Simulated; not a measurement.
# VRu: the cost of one run

Computed with an electronic-structure code (DFT r2SCAN, scalar-relativistic, plane waves, PAW, unless a step's input says otherwise).

1 further run of the same task is left out (set aside as unsound or not needed).

### Step 1. The starting structure

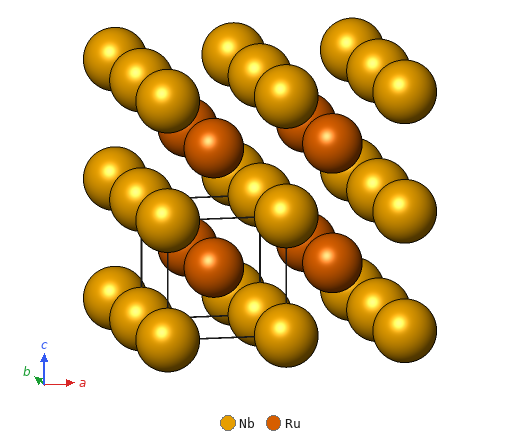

The starting structure, seen slightly off an axis (niobium amber, ruthenium orange). 2×2×2 cells are drawn. Atoms on the faces are drawn again on the opposite ones.

Coordinates:

```cif
data_structure
_symmetry_space_group_name_H-M 'P 1'
_symmetry_Int_Tables_number 1
_cell_length_a 3.1587
_cell_length_b 3.1587
_cell_length_c 3.1587
_cell_angle_alpha 90.000
_cell_angle_beta 90.000
_cell_angle_gamma 90.000
_cell_volume 31.52
loop_
_atom_site_label
_atom_site_type_symbol
_atom_site_fract_x
_atom_site_fract_y
_atom_site_fract_z
_atom_site_occupancy
Nb1 Nb 0.00000 0.00000 0.00000 1
Ru1 Ru 0.50000 0.50000 0.50000 1
```

This cell was relaxed beforehand with the same method: volume 15.76 Å³/atom, gap on the mesh none (metal).

### Step 2. Swap Nb → V

VRu starts from the relaxed positions of NbRu, with all lengths scaled by 0.975, a guess from tabulated radii. Atoms that may carry a moment start with parallel spins.

### Step 3. Probe: one point at the start (VRu)

Input file input.yaml:

```yaml
crystal:
  lattice:
    - [3.0812319951, 0.0, 0.0]
    - [0.0, 3.0812319951, 0.0]
    - [0.0, 0.0, 3.0812319951]
  atoms:
    - { symbol: V, position: [0.0, 0.0, 0.0], spin: 2.0 }
    - { symbol: Ru, position: [0.5, 0.5, 0.5] }
basis:
  ecutwfc: 500
kpoints:
  mp_grid: { grid: [6, 6, 6] }
hamiltonian:
  xc: r2scan
scf:
  occupations: { method: gaussian, width: 0.1 }
  lower_state_search: "off"
output:
  forces: true
  stress: true
  eigenvalues: true
  populations: true
magnetization:
  spin_polarized: true
```

Started as:

```sh
dft run input.yaml --threads 1 --pin off --max-ram 2560MiB --backend cpu --events-out ev --progress --plain --runs-dir out
```

Q: Estimate wall time and peak memory on 1 thread of Intel Xeon Platinum 8259CL at 2.50GHz (Skylake/Cascade Lake), shared host.

About 8 s, with a peak of 0.43 GiB.
